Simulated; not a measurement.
# Charge state +1 of V_C-Ga_C in C (Fd-3m), part 2 of 2

One charge state (+1) of a complex in C (Fd-3m), run in a cell of 128 host atoms with 1 site emptied and Ga put on another atom's site.

Plane-wave PAW DFT, PBEsol; relaxation and single points of a defect supercell at fixed charge in a uniform background.

So far: Set-up; Relaxation, PBEsol.

## Step 2: Relaxation, PBEsol (continued)

Level of this step: plane-wave PAW DFT, PBEsol; relaxation of all atoms of a defect supercell at fixed charge in a uniform background; PAW set soft_1.

The steps of the relaxation:

| step | energy less that of the first step (eV) | largest force component (eV/Å) |
| --- | --- | --- |
| 1 | 0.0000 | 13.1917 |
| 2 | -11.4946 | 5.9050 |
| 3 | -14.9678 | 3.3088 |
| 4 | -15.8983 | 1.9532 |
| 5 | -16.4694 | 0.9373 |
| 6 | -16.6434 | 0.2752 |
| 7 | -16.6654 | 0.1705 |
| 8 | -15.5006 | 2.6149 |
| 9 | -16.6765 | 0.1144 |
| 10 | -16.6423 | 0.5723 |
| 11 | -16.6799 | 0.0418 |
| 12 | -16.6803 | 0.0180 |

Relaxation steps 8, 10 were tried and not accepted.

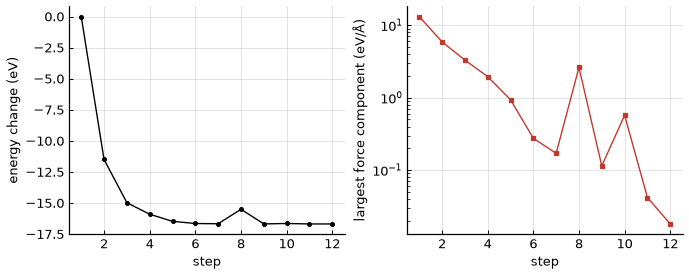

Energy and largest force along the relaxation.

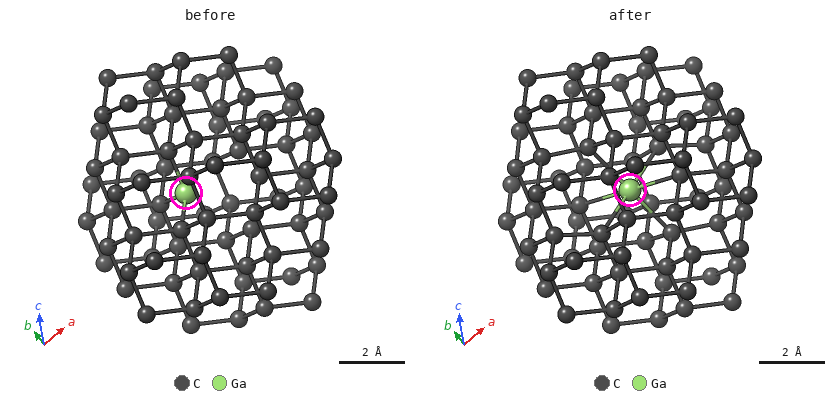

Before and after: the atoms that start within 5 Å of the centre. Ga54, which moves most, is ringed if it is among them.

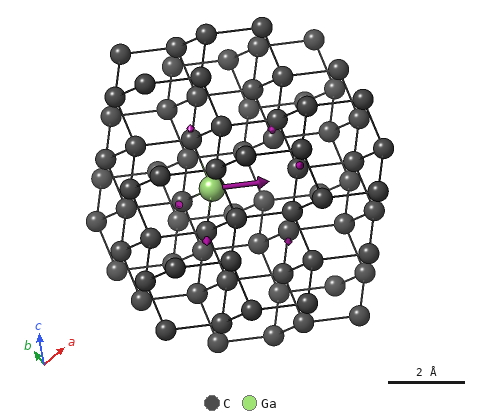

Displacements in the relaxation from the typed sites near the centre, exaggerated, the mean shift taken out; the longest in the cell stands for 0.76 Å.

The atoms that moved most (Å, from the sites as typed, ahead of the random displacement, the mean shift of all atoms taken out):

| atom | dx | dy | dz | length |
| --- | --- | --- | --- | --- |
| Ga54 | -0.441 | 0.441 | 0.441 | 0.764 |
| C53 | -0.112 | -0.088 | -0.089 | 0.168 |
| C85 | 0.119 | 0.081 | 0.082 | 0.165 |
| C61 | 0.051 | -0.063 | 0.099 | 0.128 |
| C78 | -0.044 | 0.056 | -0.106 | 0.128 |
| C55 | 0.051 | 0.098 | -0.062 | 0.127 |
| C84 | -0.044 | -0.106 | 0.055 | 0.127 |
| C114 | 0.029 | -0.017 | -0.025 | 0.042 |

The largest force component ends at 0.0180 eV/Å, within the tolerance of 0.02 eV/Å. The energy fell by 16.68 eV, counted from the randomly displaced start.

The atoms nearest to the centre after the run:

```csv
atom,distance (Å)
Ga54,0.004
C84,2.031
C78,2.034
C61,2.037
C55,2.038
C85,2.081
C53,2.082
C83,2.649
C77,2.651
C62,2.655
C56,2.655
C52,2.657
C46,2.659
C92,2.659
C86,2.660
C90,2.662
```

## Step 3: Single point

Defect states can disperse in a cell of this size, so the energy is taken again at a 2×2×2 shifted mesh, on the relaxed structure. This run also reports how far each state near the gap is spread, and the spin density at the nuclei.

The sampling is now a 2×2×2 shifted mesh.

qp1_M2.point/input.yaml reads:

```yaml
crystal:
  checkpoint: "../qp1_M2.relax.run"
  host: checkpoint
total_charge: 1
basis:
  ecutwfc: 420
  xc_grid: 2
hamiltonian:
  xc: pbesol
  pseudopotentials: { kind: paw, paw: { folder: soft_1 }, xc_functional: pbe }
kpoints:
  mp_grid: { grid: [2, 2, 2], shift: [0.5, 0.5, 0.5] }
magnetization:
  spin_polarized: true
  initial_magnetization: 2
  spin_locking: { lock_magnetization: hard }
scf:
  occupations: { method: fermi_dirac, width: 0.01 }
  max_iter: 80
output:
  forces: true
  eigenvalues: true
  charged_corrections:
    epsilon: 5.87
    static_epsilon: 5.87
    defect_position: [0.40625, 0.53125, 0.53125]
  eigenstates: { localisation: true }
  populations: true
  efg: {}
checkpoint:
  read: "../qp1_M2.relax.run"
  write: "../qp1_M2.point.run"
  compress: false
  write_wavefunctions: false
  write_every: 100000
```

Run with:

```sh
> dft run input.yaml --threads 4 --pin off --max-ram 15073MiB --backend cpu --events-out ev --progress --plain --runs-dir out
```

Numbers of over 12 decimals in the logs are rounded to 6 here.

The program printed:

```text
[...]
crystal.checkpoint: the structure is that of <dir>, a `relax` run, at its step 12: its result, under pbesol at a charge of 1 e; 127 atoms read, 0 with a starting moment; crystal.structure_sha256 for this input is
[...]
Crystal: 127 atoms, lattice volume = 718.100 Å³
Basis set: ecut = 420 eV, 14163 PW (Γ), exchange–correlation on 144×144×144 points (8 copies of the dense FFT grid, shifted against one another)
Bands: 386, of which v1, the nominal top of the filled ones, is band 258 counted from 1 (257 counted from 0)
Symmetry: 1 space group operations
[...]
k-points: 4 of 8 (time reversal used)
[...]
Stability of the state it starts from, as read at its close in the collinear treatment: not read negative (Ritz values of 1 − χ₀K, real part plus size of imaginary part, from 0.58 to 1.0, by its mixing steps under no symmetry); [...]
Starting moments: Σ|m| = 2 μB on 127 of 127 sites; this step starts from the density that it was given
[...]
iter 1 solved again at ethr=6.23e-6 eV; its pass at ethr=3.10e-3 eV (dr2=3.21e-2 eV) is discarded
[...]
SCF iter  10: F=-34829.267419 eV  HF=-34829.267419 eV  |F-HF|=2.31e-9  |Δ(HF+E_count)|=   1.87e-9  Δρ=4.04e-7 (↑2.04e-7 ↓4.04e-7)  dr2=2.61e-9  dr2_m=2.67e-10  M=2.000 μB ∫|m|=2.049 μB  ethr=1.14e-12  ⟨swp⟩=3.0  Hψ=6787  notcnv=0
SCF 1 converged in 10 iterations: F = -34829.267419 eV  dr2 = 2.61e-9
[...]
SCF converged after 10 iterations
[...]
Magnetization: 2.0000 μB (259.0000 up, 257.0000 down)
Absolute magnetization: 2.0516 μB (∫|ρ↑−ρ↓|, with the PAW one-centre terms)
[...]
Per-site moments (μB) at R_I (Å): [(0.000898694, 0.633974), (0.00114011, 0.633899), (0.00182958, 0.633660), [... 124 left out ...]
Free energy (F): -34829.267419 eV
[...]
Internal energy: -34829.261805 eV  (E = F + TS)
E sigma→0 (E₀):  -34829.264612 eV
Entropy (-TS):   -0.005615 eV (-0.044 meV/atom)
Fermi energy:    13.805740 (↑ 14.363165, ↓ 13.282576) eV
[...]
--- Forces (eV/Å), atoms counted from 1 ---
  atom   1  C      0.06362194     0.05380642     0.05213901
  atom   2  C     -0.06336763    -0.04548715    -0.04323783
  [... 50 atoms left out ...]
  atom  53  C      0.19824713     0.38990220     0.38820011
  atom  54  Ga     0.00048294    -0.00374930    -0.00564203
  atom  55  C     -0.03514199     0.04040141     0.00744717
  [... 5 atoms left out ...]
  atom  61  C     -0.03996359     0.01619759     0.02569558
  atom  62  C     -0.04224090     0.05564532    -0.02184292
  [... 14 atoms left out ...]
  atom  77  C      0.04311447    -0.05442334     0.02361667
  atom  78  C      0.03949325    -0.01436269    -0.02902906
  [... 4 atoms left out ...]
  atom  83  C      0.03059551     0.01377460    -0.04446355
  atom  84  C      0.03296627    -0.03865799    -0.00984185
  atom  85  C     -0.19459133    -0.38140445    -0.38645568
  [... 42 atoms left out ...]
  max |Σ_I F_I| component: 1.15e-7 eV/Å
--- PAW observables at the nuclei: V_zz in 10²¹ V/m², potentials from the cell's mean, atoms counted from 1 ---
  [... 104 lines on atoms farther from the defect left out ...]
  atom  53  C  V_zz =    +0.249523   η = 0.7136   by run symmetry: allowed
            electrostatic potential = -419.689456 V   contact ρ = 860.690694 e/Å³   contact ρ_s (e/Å³): all electrons +0.336791, valence +0.570005
  atom  54  Ga V_zz =    +7.865022   η = 0.4700   by run symmetry: allowed
[...]
atom  55  C  V_zz =    +0.133395   η = 0.7480   by run symmetry: allowed
[...]
atom  61  C  V_zz =    +0.131782   η = 0.7444   by run symmetry: allowed
[...]
atom  62  C  V_zz =    +0.118556   η = 0.3493   by run symmetry: allowed
[...]
atom  77  C  V_zz =    +0.118181   η = 0.3520   by run symmetry: allowed
[...]
atom  78  C  V_zz =    +0.129703   η = 0.7531   by run symmetry: allowed
[...]
atom  83  C  V_zz =    +0.122006   η = 0.3262   by run symmetry: allowed
[...]
atom  84  C  V_zz =    +0.131823   η = 0.7595   by run symmetry: allowed
[...]
atom  85  C  V_zz =    +0.243941   η = 0.7298   by run symmetry: allowed
[...]
--- Charged-cell corrections in eV (Makov–Payne, q = +1.000 e, ε = 5.870) ---
[...]
E_corr1          = +0.395605  (monopole, q²α_M/2εL)
[...]
--- Band table (eV; the first three rows and the last of 8) ---
[...]
[... further k-points left out ...]
--- Löwdin populations: 127 sites ---
  site symbol       q [e]    m [muB]
     0      C      3.9812     0.0014
     1      C      3.9812     0.0018
  [... 50 atoms left out ...]
    52      C      4.0813     0.2988
    53     Ga     12.4419     0.0782
    54      C      4.0993     0.1590
  [... 5 atoms left out ...]
    60      C      4.0993     0.1601
    61      C      3.9726     0.0119
  [... 14 atoms left out ...]
    76      C      3.9726     0.0119
    77      C      4.0995     0.1601
  [... 4 atoms left out ...]
    82      C      3.9726     0.0120
    83      C      4.0994     0.1590
    84      C      4.0816     0.2984
  [... 42 atoms left out ...]
  spilling = 0.003231 (of n_electrons = 516.000000)
```

Wall time 4.9 min (4 threads of Arm Neoverse V2, shared host); peak memory 5.6 GiB; 18 min of CPU time.

Under PBEsol at a 2×2×2 shifted mesh the largest force component on this structure is 0.39 eV/Å, so it isn't at rest in these settings.

From eigenstates.tsv, first k-point; energies on the run's zero. The participation number counts the atoms that a state is spread over, of 127; bands count from 0.

| spin | band | energy (eV) | occupation | participation | largest share on | share |
| --- | --- | --- | --- | --- | --- | --- |
| down | 251 | 12.189 | 1.00 | 109.2 | C10 | 0.01 |
| down | 252 | 12.205 | 1.00 | 116.1 | C53 | 0.01 |
| down | 253 | 12.554 | 1.00 | 105.3 | C53 | 0.02 |
| down | 254 | 12.921 | 1.00 | 69.7 | C78 | 0.04 |
| down | 255 | 13.181 | 1.00 | 113.2 | C85 | 0.02 |
| down | 256 | 13.224 | 1.00 | 39.8 | Ga54 | 0.06 |
| down | 257 | 13.304 | 0.11 | 27.9 | C85 | 0.11 |
| down | 258 | 14.833 | 0.00 | 11.7 | C53 | 0.19 |
| down | 259 | 15.058 | 0.00 | 13.1 | C55 | 0.13 |
| down | 260 | 18.129 | 0.00 | 111.0 | C56 | 0.01 |
| down | 261 | 18.157 | 0.00 | 121.5 | C46 | 0.01 |
| up | 253 | 12.462 | 1.00 | 92.2 | C53 | 0.03 |
| up | 254 | 12.788 | 1.00 | 41.0 | C78 | 0.06 |
| up | 255 | 12.970 | 1.00 | 41.3 | C85 | 0.09 |
| up | 256 | 13.096 | 1.00 | 75.5 | C55 | 0.04 |
| up | 257 | 13.189 | 1.00 | 119.5 | C1 | 0.01 |
| up | 258 | 14.325 | 0.98 | 13.1 | C53 | 0.18 |
| up | 259 | 14.748 | 0.00 | 14.3 | C55 | 0.13 |
| up | 260 | 18.110 | 0.00 | 112.0 | C56 | 0.01 |
| up | 261 | 18.140 | 0.00 | 121.5 | C46 | 0.01 |
| up | 262 | 18.151 | 0.00 | 118.1 | C43 | 0.01 |
| up | 263 | 18.169 | 0.00 | 116.8 | C21 | 0.01 |

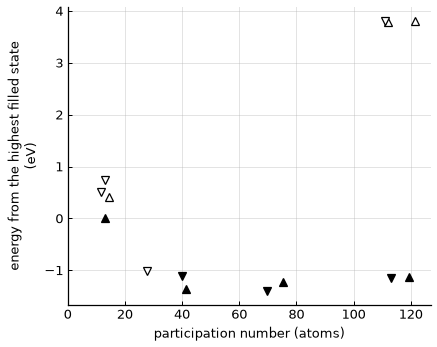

States next to the filling edge at the first k-point: energy against spread. Filled marks are occupied, open marks empty; triangles up and down are the spins.

Löwdin populations of the atoms near the centre, and their excess over far atoms of the same element, which can also hold differences between inequivalent host sites (the log counts sites from 0):

```
atom  distance from the centre (Å)  electrons  excess
Ga54                          0.00     12.442       -
 C84                          2.03      4.099   0.119
 C78                          2.03      4.099   0.120
 C61                          2.04      4.099   0.119
 C55                          2.04      4.099   0.119
 C85                          2.08      4.082   0.102
 C53                          2.08      4.081   0.101
 C83                          2.65      3.973  -0.007
```

The largest moments in the atoms' spheres: C53 0.13, C85 0.13, C61 0.07, C78 0.07, C55 0.07, C84 0.07 μB.

Isotropic hyperfine couplings from the contact spin densities (Fermi contact term with core polarisation, no dipolar part), the largest:

```csv
atom,isotope,distance from the centre (Å),contact spin density (e/Å³),A (MHz)
Ga54,69Ga,0.00,-1.24,-98.9
C53,13C,2.08,0.337,28.1
C85,13C,2.08,0.337,28.1
C61,13C,2.04,0.263,21.9
C78,13C,2.03,0.263,21.9
C55,13C,2.04,0.262,21.8
C84,13C,2.03,0.261,21.8
C21,13C,4.43,0.0865,7.2
C117,13C,4.43,0.0864,7.2
C51,13C,4.08,0.0780,6.5
```

From the caveats of place-levels on the PBEsol run of this state at a 2×2×2 shifted mesh, each cut to its opening words:

- charge +1 (2 μB): it parts from the run at its places by a charge that spreads by about 1.7 Å along one vector (1.4 Å or more is wide), by its potential at epsilon 5.87, taken [...]
- charge +1 (2 μB): its moments are held at its close (magnetization.spin_locking), by a field of 0.540 eV a Bohr magneton, and its energy and levels are of the state that this [...]

## Step 4: What came out

| Quantity | Value |
| --- | --- |
| charge | +1 |
| total moment | 2.00 μB, locked in the input |
| energy over the lowest state of this charge, uncorrected | 1.12 eV |
| energy gained in the first finished relaxation of this state as set up | 16.68 eV, from the randomly displaced start |
| largest displacement from the ideal sites | 0.76 Å |
| atoms nearest to the centre | Ga 0.00, C 2.03, C 2.03, C 2.04, C 2.04, C 2.08, C 2.08 Å |
| correction by place-levels, image charge and alignment (PBEsol) | 0.31 eV |
| states at the filling edge | filled in part |

At charge +1 the cell relaxes by 16.68 eV from its start (a figure that depends in part on that start) in its first finished relaxation; after the last one (PBEsol) atoms stand up to 0.76 Å from the ideal sites. place-levels (PBEsol) holds charge +1 at 0 μB (lowest) and 2 μB (1.11 eV over the lowest), and puts (+1/0) at 0.56 eV above the valence top, with a gap of 4.02 eV. Another run of this charge, with another spin or start, lies 1.12 eV lower under PBEsol at a 2×2×2 shifted mesh, so this is not the ground state. The energy fell by 16.680 eV from the randomly displaced start; against the sites as typed, Ga54 ends farthest off, by 0.76 Å, once the mean shift is taken out. Under PBEsol at a 2×2×2 shifted mesh, some levels at the filling edge are filled in part, under a smearing of 0.01 eV. What this leaves open: PBEsol makes the gap too small and tends to spread out bound carriers; force components of up to 0.39 eV/Å remain in a run at the final settings.

[Logs are printed without paths, hosts, clocks, repeated set-up lines and the standing remarks that a program may print on its own settings, such as how far it seeks lower states.]

[Hosts, paths, dates, database ids (printed as entryN), source tags and the programs' standing remarks are cut or masked in the printed files.]

[A defect's name tells the site on which it was built; relaxed atoms can leave that site.]

[For some hosts the program warned that the k-mesh of the response run may be too coarse for force constants and the static dielectric constant; such warnings are not shown here.]
